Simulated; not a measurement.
Ti4ClO8: geometry relaxation (part 2 of 3)

Continued. System: Ti4ClO8 (slab, 26 atoms in the cell). Method: DFT PBEsol, scalar-relativistic, plane waves, PAW, PAW set soft_1, no spin polarisation; cutoff 420 eV, 2×2×1 k-mesh, Gaussian smearing of 0.02 eV. The structure derives from an entry of the Crystallography Open Database. The input holds or restrains some coordinates. It belongs to a series of runs on one base structure; here: end point B relaxed.

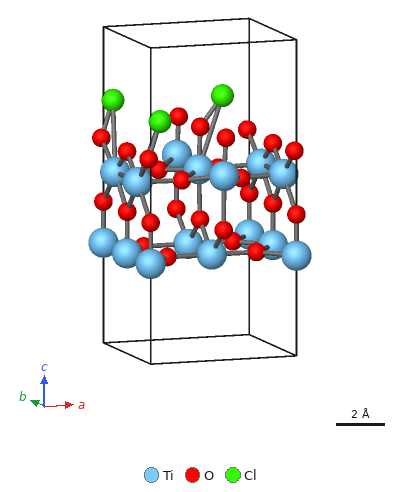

Figure 1. The geometry at step 15 of the log (ball-and-stick view of the cell of the calculation, with the vacuum cut short, seen slightly off an axis).

**Output, continued**
```
relax step  10: F+E_penalty+E_count = -30906.01231266 eV  Δ(F+E_penalty+E_count) = -6.556e-4 eV  max|allowed force component| = 2.227e-1 eV/Å  Δτ_max = 0.1356 Å  (8 SCF iters, dr2 threshold 8.58e-5 eV, accepted)
preconditioner: auto → LDOS  [metal: Δε(μ)=0.014 eV  Ē_g=9.130 eV  σ=0.020 eV  W_gap=0.38  n_scr=126 (ndim 8)  ℏωp=17.6 eV  f_vac=0.471  D(μ)=47.66/eV (n_scr^D=538)  β→1.0]
relax step  11: F+E_penalty+E_count = -30906.02194056 eV  Δ(F+E_penalty+E_count) = -9.628e-3 eV  max|allowed force component| = 2.958e-1 eV/Å  Δτ_max = 0.2000 Å  (11 SCF iters, dr2 threshold 1.57e-5 eV, accepted)
preconditioner: auto → LDOS  [metal: Δε(μ)=0.018 eV  Ē_g=9.139 eV  σ=0.020 eV  W_gap=0.47  n_scr=126 (ndim 8)  ℏωp=17.6 eV  f_vac=0.472  D(μ)=45.93/eV (n_scr^D=498)  β→1.0]
relax step  12: F+E_penalty+E_count = -30906.03367998 eV  Δ(F+E_penalty+E_count) = -1.174e-2 eV  max|allowed force component| = 6.553e-2 eV/Å  Δτ_max = 0.2000 Å  (10 SCF iters, dr2 threshold 2.77e-5 eV, accepted)
preconditioner: auto → LDOS  [metal: Δε(μ)=0.012 eV  Ē_g=9.137 eV  σ=0.020 eV  W_gap=0.32  n_scr=126 (ndim 8)  ℏωp=17.6 eV  f_vac=0.474  D(μ)=49.87/eV (n_scr^D=578)  β→1.0]
relax step  13: F+E_penalty+E_count = -30906.02243992 eV  Δ(F+E_penalty+E_count) = +1.124e-2 eV  max|allowed force component| = 4.003e-1 eV/Å  Δτ_max = 0.1666 Å  (21 SCF iters, rejected (line search))
preconditioner: auto → LDOS  [metal: Δε(μ)=0.017 eV  Ē_g=9.121 eV  σ=0.020 eV  W_gap=0.45  n_scr=126 (ndim 8)  ℏωp=17.6 eV  f_vac=0.472  D(μ)=48.97/eV (n_scr^D=562)  β→1.0]
relax step  14: F+E_penalty+E_count = -30906.03734994 eV  Δ(F+E_penalty+E_count) = -3.670e-3 eV  max|allowed force component| = 7.883e-2 eV/Å  Δτ_max = 0.0833 Å  (20 SCF iters, accepted)
preconditioner: auto → LDOS  [metal: Δε(μ)=0.015 eV  Ē_g=9.138 eV  σ=0.020 eV  W_gap=0.41  n_scr=126 (ndim 8)  ℏωp=17.6 eV  f_vac=0.473  D(μ)=47.71/eV (n_scr^D=538)  β→1.0]
relax step  15: F+E_penalty+E_count = -30906.03927108 eV  Δ(F+E_penalty+E_count) = -1.921e-3 eV  max|allowed force component| = 2.690e-2 eV/Å  Δτ_max = 0.0332 Å  (17 SCF iters, accepted)
preconditioner: auto → LDOS  [metal: Δε(μ)=0.016 eV  Ē_g=9.135 eV  σ=0.020 eV  W_gap=0.42  n_scr=126 (ndim 8)  ℏωp=17.6 eV  f_vac=0.473  D(μ)=48.27/eV (n_scr^D=550)  β→1.0]
relax step  16: F+E_penalty+E_count = -30906.03942812 eV  Δ(F+E_penalty+E_count) = -1.570e-4 eV  max|allowed force component| = 5.628e-2 eV/Å  Δτ_max = 0.0336 Å  (14 SCF iters, accepted)
preconditioner: auto → LDOS  [metal: Δε(μ)=0.013 eV  Ē_g=9.135 eV  σ=0.020 eV  W_gap=0.36  n_scr=126 (ndim 8)  ℏωp=17.6 eV  f_vac=0.473  D(μ)=51.12/eV (n_scr^D=594)  β→1.0]
relax step  17: F+E_penalty+E_count = -30906.04006337 eV  Δ(F+E_penalty+E_count) = -6.353e-4 eV  max|allowed force component| = 3.509e-2 eV/Å  Δτ_max = 0.0317 Å  (17 SCF iters, accepted)
preconditioner: auto → LDOS  [metal: Δε(μ)=0.013 eV  Ē_g=9.139 eV  σ=0.020 eV  W_gap=0.35  n_scr=126 (ndim 8)  ℏωp=17.6 eV  f_vac=0.473  D(μ)=52.12/eV (n_scr^D=622)  β→1.0]
relax step  18: F+E_penalty+E_count = -30906.04086025 eV  Δ(F+E_penalty+E_count) = -7.969e-4 eV  max|allowed force component| = 6.021e-2 eV/Å  Δτ_max = 0.0360 Å  (18 SCF iters, accepted)
preconditioner: auto → LDOS  [metal: Δε(μ)=0.011 eV  Ē_g=9.143 eV  σ=0.020 eV  W_gap=0.30  n_scr=126 (ndim 8)  ℏωp=17.6 eV  f_vac=0.473  D(μ)=54.53/eV (n_scr^D=658)  β→1.0]
relax step  19: F+E_penalty+E_count = -30906.04061208 eV  Δ(F+E_penalty+E_count) = +2.482e-4 eV  max|allowed force component| = 6.507e-2 eV/Å  Δτ_max = 0.0503 Å  (16 SCF iters, dr2 threshold 1.41e-6 eV, rejected (line search))
preconditioner: auto → LDOS  [metal: Δε(μ)=0.013 eV  Ē_g=9.136 eV  σ=0.020 eV  W_gap=0.35  n_scr=126 (ndim 8)  ℏωp=17.6 eV  f_vac=0.472  D(μ)=51.64/eV (n_scr^D=602)  β→1.0]
relax step  20: F+E_penalty+E_count = -30906.04175017 eV  Δ(F+E_penalty+E_count) = -8.899e-4 eV  max|allowed force component| = 2.210e-2 eV/Å  Δτ_max = 0.0251 Å  (19 SCF iters, accepted)
NSCF: frozen V_eff on 4 k-points
the band table was solved once a step of the walk had ended and its energy, with any forces and stress, was formed, with the checks that follow a solve (2679 applications of the Hamiltonian). They found nothing against the state; the energy, forces and stress were not computed again (output.eigenvalues in the input reference)
Free energy (F): -30906.041750 eV
Harris-Foulkes:  -30906.041750 eV  (|F-HF|=3.98e-8)
Internal energy: -30906.031391 eV  (E = F + TS)
E sigma→0 (E₀):  -30906.036571 eV
Entropy (-TS):   -0.010359 eV (-0.398 meV/atom)
Fermi energy:    2.068377 eV
--- Per-component energies (eV) ---
  E_band       = -3213.045868
  E_kinetic    = 5212.175767
  E_local      = -99243.099430  (includes V_loc(G=0)·N_el)
  E_nonlocal   = 1384.416673
  E_hartree    = 47162.986977
  E_xc         = -2257.475077
  E_vxc        = -2831.877143  (∫ρ·V_xc dr)
  E_paw        = -11915.037803  (= ΣΔE_a)
  E_vpaw       = -2060.649749  (= ΣTr[D̂ρ^β])
  E_aug_tail   = 0.011954  (compensation charges beyond the density's cutoff)
  E_ewald      = 28748.153001
  E_core_change = 1.836547  (= ΣΔE_core)
  E_smearing   = -0.010359  (= −TS)
  E_closure    = 0.000000  (closes the sum)
  Σ components = -30906.041750   (vs F -30906.041750, Δ=0.00e0)
--- Forces (eV/Å), atoms counted from 1 ---
  atom   1  Ti    -0.00898193     0.00007846     3.74720883
  atom   2  Ti    -0.01061265     0.18073044     4.32072094
[...]
  atom   3  O     -0.00422165     0.00003818    -0.00585093
  atom   4  O      0.94913410     0.12311234    -2.27530293
  atom   5  O      0.00464667     0.00009428    -3.63422454
  atom   6  O     -0.92798650     0.15151211    -2.24573531
  atom   7  Ti     0.00107756    -0.00022374     0.00412950
  atom   8  Ti     0.00711277    -0.00005001    -0.00312841
  atom   9  O     -0.00635604     0.00003897    -0.01604189
  atom  10  O      0.00053186    -0.00509964    -0.00174485
  atom  11  O      0.00671659    -0.00030220     0.00265839
  atom  12  O      0.00708832     0.00311155     0.00249937
  atom  13  Ti     0.02158112    -0.00007605     3.13372309
  atom  14  Ti    -0.01053700    -0.18083583     4.32029479
  atom  15  O     -0.00881764     0.00004900    -0.00225343
  atom  16  O      0.94909698    -0.12311230    -2.27527132
  atom  17  O     -0.04468467    -0.00003206    -2.85604172
  atom  18  O     -0.92800224    -0.15151859    -2.24573046
  atom  19  Ti     0.00163624     0.00033934     0.02209697
  atom  20  Ti     0.00691679     0.00029259    -0.00274266
  atom  21  O     -0.00606949    -0.00062403     0.01685060
  atom  22  O      0.00020999     0.00500065    -0.00183719
  atom  23  O     -0.00427632    -0.00012440     0.01135745
  atom  24  O      0.00679963    -0.00267776     0.00233604
  atom  25  Cl    -0.00196688     0.00006484    -0.00638218
  atom  26  Cl     0.00003272     0.00021147    -0.01154441
  max |Σ_I F_I| component: 6.83e-5 eV/Å
--- Band table (eV) ---
  k-point 0: bands = ["-56.4974", "-56.3134", "-56.0234", "-55.9878", "-55.5549", "-55.5059", "-55.0465", "-53.7393", "-33.1435", "-33.0507", "-32.8596", "-32.8588", "-32.6591", "-32.6537", "-32.5847", "-32.5055", "-32.5039", "-32.3851", "-32.3221", "-32.2531", "-32.2135", "-31.9972", "-31.8846", "-31.8718", "-31.8469", "-31.7923", "-31.5189", "-31.4955", "-31.3998", "-30.3360", "-30.2208", "-30.1848", "-19.2292", "-18.5029", "-17.8799", "-17.0632", "-16.8800", "-16.6914", "-16.5571", "-16.3720", "-16.3005", "-16.0077", "-15.7604", "-15.5264", "-15.1991", "-15.1274", "-14.8467", "-13.1135", "-12.2901", "-11.4118", "-5.7886", "-5.6380", "-4.7692", "-4.7667", "-4.5467", "-4.2281", "-4.1714", "-4.0731", "-4.0605", "-4.0563", "-3.9808", "-3.9471", "-3.6405", "-3.5719", "-3.3705", "-3.3701", "-3.1815", "-3.0284", "-2.9375", "-2.7536", "-2.6851", "-2.6353", "-2.5170", "-2.3364", "-2.2928", "-2.2573", "-2.1929", "-2.0698", "-1.9763", "-1.8409", "-1.7764", "-1.6377", "-1.6133", "-1.3535", "-1.2418", "-1.1795", "-1.1582", "-0.8848", "-0.5650", "-0.5335", "-0.5183", "-0.4145", "0.0062", "0.0281", "0.1365", "0.2759", "0.4337", "0.5290", "0.9927", "0.9988", "1.2931", "1.3561", "1.6937", "2.0837", "2.2178", "2.6750", "2.8458", "2.8704", "2.9286", "2.9914", "3.0110", "3.0566", "3.1040", "3.1585", "3.2480", "3.3941", "3.4890", "3.6769", "3.8686", "3.9903", "4.0134", "4.0808", "4.1300", "4.3513", "4.4836", "4.6685", "4.7417", "4.9702", "5.0828"]
  k-point 1: bands = ["-56.4951", "-56.3158", "-56.0057", "-56.0056", "-55.5439", "-55.5170", "-55.0463", "-53.7396", "-33.0488", "-32.9821", "-32.8607", "-32.8342", "-32.8245", "-32.6906", "-32.5073", "-32.4964", "-32.4138", "-32.4082", "-32.2816", "-32.2750", "-32.2581", "-32.0174", "-31.9589", "-31.9130", "-31.8346", "-31.8061", "-31.5185", "-31.4664", "-31.3988", "-30.3357", "-30.2571", "-30.1866", "-19.2073", "-18.5012", "-17.4153", "-17.3972", "-16.8110", "-16.8108", "-16.6214", "-16.2409", "-16.2323", "-16.0558", "-15.8116", "-15.4537", "-15.4220", "-15.0252", "-14.9455", "-13.1194", "-12.2890", "-11.4119", "-5.5241", "-5.1023", "-5.0959", "-4.7594", "-4.4360", "-4.4041", "-4.3868", "-4.0488", "-3.8523", "-3.7315", "-3.7222", "-3.6441", "-3.5808", "-3.5612", "-3.4673", "-3.4426", "-3.3702", "-3.2769", "-3.1210", "-3.0164", "-2.8739", "-2.5215", "-2.4608", "-2.4031", "-2.3946", "-2.2900", "-2.0265", "-1.8850", "-1.8606", "-1.8592", "-1.8300", "-1.6733", "-1.6283", "-1.3834", "-1.3043", "-1.1856", "-1.1440", "-0.9418", "-0.6968", "-0.6733", "-0.4375", "-0.3902", "-0.2883", "-0.1741", "0.1339", "0.3021", "0.3223", "0.5012", "0.9092", "1.0524", "1.1863", "1.3806", "2.0632", "2.0759", "2.4513", "2.4899", "2.4957", "2.5205", "2.7770", "2.7995", "2.8312", "3.0042", "3.0713", "3.2109", "3.2231", "3.6582", "3.7087", "3.7440", "3.8475", "3.9484", "4.0085", "4.1718", "4.3667", "4.4390", "4.5013", "4.5148", "4.8587", "4.9095", "4.9789"]
  k-point 2: bands = ["-56.4974", "-56.3134", "-56.0235", "-55.9878", "-55.5548", "-55.5059", "-55.0465", "-53.7393", "-33.1498", "-33.0507", "-32.8595", "-32.8404", "-32.6551", "-32.6543", "-32.5778", "-32.5368", "-32.4954", "-32.3855", "-32.3221", "-32.2532", "-32.2137", "-31.9971", "-31.8846", "-31.8720", "-31.8357", "-31.8011", "-31.5206", "-31.4862", "-31.4090", "-30.3359", "-30.2199", "-30.1866", "-19.2274", "-18.5021", "-17.6183", "-17.3256", "-16.9473", "-16.6468", "-16.6034", "-16.3146", "-16.2773", "-16.0136", "-15.5891", "-15.4885", "-15.4884", "-15.1657", "-14.8258", "-13.1164", "-12.2868", "-11.4103", "-5.6343", "-4.9947", "-4.9773", "-4.7593", "-4.7257", "-4.1576", "-4.1281", "-4.0372", "-3.9727", "-3.9091", "-3.8175", "-3.6302", "-3.4233", "-3.3780", "-3.3458", "-3.2761", "-3.2247", "-3.1336", "-3.1164", "-2.9921", "-2.7318", "-2.7041", "-2.6544", "-2.6193", "-2.2757", "-2.2400", "-2.0563", "-1.9771", "-1.8486", "-1.8268", "-1.7494", "-1.6927", "-1.6274", "-1.6131", "-1.2970", "-1.2440", "-1.1814", "-1.1371", "-0.9215", "-0.7977", "-0.7318", "-0.4400", "-0.4151", "0.0243", "0.1047", "0.2469", "0.3043", "0.5860", "0.8059", "1.0056", "1.2453", "1.2501", "1.9176", "2.1900", "2.2203", "2.5197", "2.7173", "2.7661", "2.8204", "2.9803", "3.0003", "3.2178", "3.2366", "3.2638", "3.3417", "3.5787", "3.6356", "3.7649", "3.9381", "4.0455", "4.1531", "4.1979", "4.2099", "4.2596", "4.4694", "4.7011", "4.7487", "4.7986", "4.9384"]
  k-point 3: bands = ["-56.4951", "-56.3158", "-56.0057", "-56.0057", "-55.5438", "-55.5170", "-55.0463", "-53.7396", "-33.0488", "-32.9869", "-32.8607", "-32.8320", "-32.8228", "-32.6686", "-32.5149", "-32.5121", "-32.4132", "-32.4072", "-32.2816", "-32.2749", "-32.2584", "-32.0175", "-31.9589", "-31.9130", "-31.8257", "-31.8109", "-31.5201", "-31.4596", "-31.4077", "-30.3357", "-30.2557", "-30.1887", "-19.2063", "-18.5004", "-17.1566", "-17.1279", "-17.1197", "-17.1156", "-16.5877", "-16.2324", "-16.1963", "-16.0678", "-15.7734", "-15.3699", "-15.2555", "-15.2305", "-15.1087", "-13.1212", "-12.2865", "-11.4109", "-5.5252", "-4.7602", "-4.4827", "-4.4510", "-4.4357", "-4.2711", "-4.2445", "-4.0363", "-3.8776", "-3.8236", "-3.7649", "-3.7111", "-3.6331", "-3.5065", "-3.4870", "-3.3962", "-3.3725", "-3.0395", "-2.9768", "-2.8568", "-2.6533", "-2.6405", "-2.5874", "-2.5212", "-2.5010", "-2.4432", "-2.3529", "-2.1243", "-2.0678", "-2.0259", "-1.9407", "-1.8068", "-1.6716", "-1.5299", "-1.5072", "-1.3970", "-1.3948", "-0.9309", "-0.7525", "-0.7146", "-0.5903", "-0.4090", "-0.3424", "-0.3157", "-0.0503", "0.1842", "0.3591", "0.6382", "0.8828", "1.1167", "1.1786", "1.3210", "2.0576", "2.0834", "2.2751", "2.3904", "2.7552", "2.8139", "2.9942", "3.0106", "3.0210", "3.0736", "3.2396", "3.2403", "3.3060", "3.3198", "3.6488", "3.8692", "4.0100", "4.0457", "4.0810", "4.2145", "4.3248", "4.3552", "4.5849", "4.6548", "4.7598", "4.8896", "4.9866"]
--- Relaxed structure (20 steps of the walk, 18 accepted, 0 SCFs on fresh bases) ---
  F+E_penalty+E_count = -30906.04175017 eV   max|allowed force component| = 2.210e-2 eV/Å
  atoms:
    - { symbol: Ti, position: [0.0, 0.0, 0.061534789999999985] }
    - { symbol: Ti, position: [0.50000004, 0.25, 0.061534789999999985] }
    - { symbol: O, position: [-0.00026221512043659646, 2.3756056704792493e-6, 0.16971340736188872] }
    - { symbol: O, position: [0.19470001, 0.25, 0.061534789999999985] }
    - { symbol: O, position: [0.50000004, 0.0, 0.13965592] }
    - { symbol: O, position: [0.8053000600000001, 0.25, 0.061534789999999985] }
    - { symbol: Ti, position: [0.5078579173698332, 4.376548870811173e-6, 0.2820486465509395] }
    - { symbol: Ti, position: [0.006815374823912982, 0.2620351479259959, 0.26184311761001716] }
    - { symbol: O, position: [0.5187974210027906, 4.627457977576526e-6, 0.3820410896266736] }
    - { symbol: O, position: [0.7031269502425321, 0.25901581006588686, 0.25780404666903634] }
    - { symbol: O, position: [0.9839710843239213, 2.7594988109479033e-6, 0.3370201625264535] }
    - { symbol: O, position: [0.2962650194451857, 0.2519152375352509, 0.2611528735346128] }
    - { symbol: Ti, position: [0.0, 0.5, 0.061534789999999985] }
    - { symbol: Ti, position: [0.50000004, 0.7499999999999999, 0.061534789999999985] }
    - { symbol: O, position: [0.003096603968450439, 0.4999971173971124, 0.17072341735787344] }
    - { symbol: O, position: [0.19470001, 0.7499999999999999, 0.061534789999999985] }
    - { symbol: O, position: [0.50000004, 0.5, 0.13965592] }
    - { symbol: O, position: [0.8053000600000001, 0.7499999999999999, 0.061534789999999985] }
    - { symbol: Ti, position: [0.5074086592816084, 0.5000048626170671, 0.2721916384811978] }
    - { symbol: Ti, position: [0.00680024013173342, 0.737962135405264, 0.2618379465121546] }
    - { symbol: O, position: [0.5051688468157848, 0.5000321972611512, 0.38353328026610345] }
    - { symbol: O, position: [0.7031502484451336, 0.7410131332655311, 0.2577959283585677] }
    - { symbol: O, position: [1.0019167835576377, 0.5000039268516878, 0.3290676256854991] }
    - { symbol: O, position: [0.2962806504572391, 0.7480699970069068, 0.2611568033069415] }
    - { symbol: Cl, position: [1.0671386741243116, 0.999972713472602, 0.4336048553314533] }
    - { symbol: Cl, position: [0.6545425890525048, 0.4996241108927761, 0.46306145532222254] }
```

The PBEsol relaxation behind this (26 atoms in its input) took 4.2 min of wall time on 2 threads of Arm Neoverse V2, with a peak memory of 1.3 GiB. The command was `dft run input.yaml --threads 2 --pin off --max-ram 5120MiB --backend cpu --events-out ev --progress --plain --runs-dir out`. The host was shared, and the program was a development build.
